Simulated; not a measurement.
The calculation's input:

```
crystal:
  lattice:
    - [5.001423, 0.0, 0.0]
    - [0.0, 5.001423, 0.0]
    - [0.0, 0.0, 5.001423]
  atoms:
    - { symbol: Mo, position: [0.0, 0.5, 0.750764] }
    - { symbol: Mo, position: [0.5, 0.249236, 0.0] }
    - { symbol: Mo, position: [0.750764, 0.0, 0.5] }
    - { symbol: Mo, position: [0.0, 0.5, 0.249236] }
    - { symbol: Mo, position: [0.5, 0.750764, 0.0] }
    - { symbol: Mo, position: [0.249236, 0.0, 0.5] }
    - { symbol: Ru, position: [0.0, 0.0, 0.0] }
    - { symbol: Ir, position: [0.5, 0.5, 0.5] }
basis:
  ecutwfc: 420
  fft_grid_basis: typed
kpoints:
  mp_grid: { grid: [8, 8, 8] }
hamiltonian:
  xc: lda
scf:
  occupations: { method: gaussian, width: 0.05 }
output:
  forces: true
  stress: true
  eigenvalues: true
  bader: true
  write_density: true
  volumetric_format: npy
  elf: true
```

Command:

```sh
dft run input.yaml --threads 2 --pin off --max-ram 4096MiB --backend cpu --events-out ev --progress --plain --runs-dir out
```

The picture shows the conventional cell (a = 5.00 Å, b = 5.00 Å, c = 5.00 Å, α = 90.00°, β = 90.00°, γ = 90.00°).

Space group Pm-3; the calculation finds a residual pressure of about −16 GPa at this fixed cell. The cell comes from a database of computed structures, not from a measurement.

All numbers below come from DFT LDA, scalar-relativistic, plane waves, PAW.

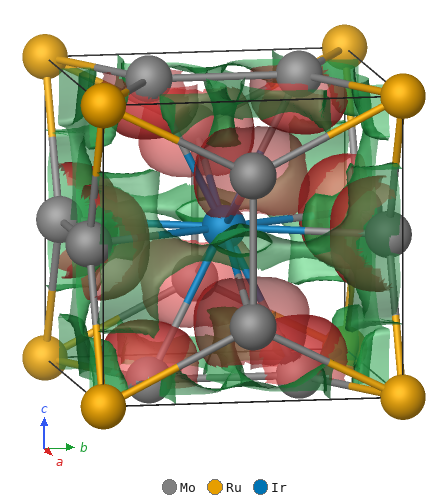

Mo6IrRu. Deformation density (self-consistent density less superposed neutral spherical atoms): green surfaces at +0.06 and red ones at −0.06 e/Å³, in the conventional cell seen slightly off an axis (the regions close to the nuclei are left out). Cores are masked to 1.0 Å (Mo), 0.9 Å (Ru) and 0.9 Å (Ir).

Core electrons are frozen (PAW), so the fields are smoothed inside the atomic spheres.

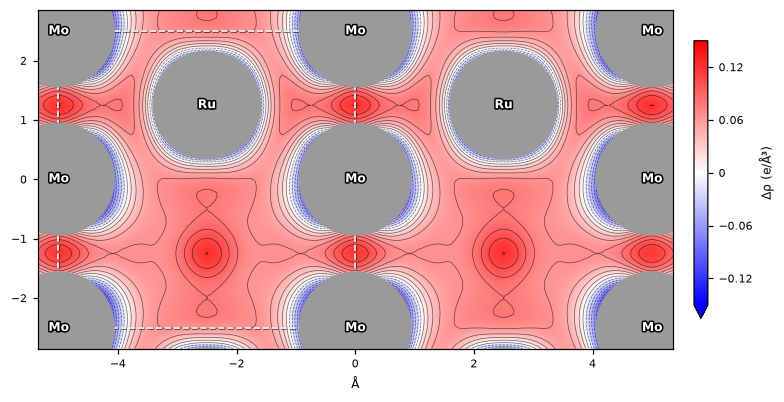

Also shown: a map on the (001) plane of the conventional cell, with grey discs over the atomic cores.

Q: Where does charge go when the atoms form this crystal?

A: Mo–Mo (2.49 Å): Δρ is +0.12 e/Å³ at the midpoint, where it peaks: a build-up of bond charge. Mo–Ru (2.79 Å): Δρ is +0.06 e/Å³ at the midpoint. Ir–Mo (2.80 Å): Δρ is +0.05 e/Å³ at the midpoint (this contact isn't in the plane drawn). Over the whole cell, outside the masked cores, the largest gain, 0.12 e/Å³, lies 1.2 Å from a molybdenum nucleus, and the largest loss lies at the edge of the masked core of Mo. In all about 0.42 e an atom is rearranged against the free atoms. Bader charges: Mo +0.36, Ru −0.84 and Ir −1.31 e. Among metals such charges hang on how the charge between the atoms is shared out.

Run time: the run behind this (8 atoms in its input) took 35 s (wall time) on 2 threads of Arm Neoverse V1, with a peak memory of 0.59 GiB. The host was shared, and the program was a development build.
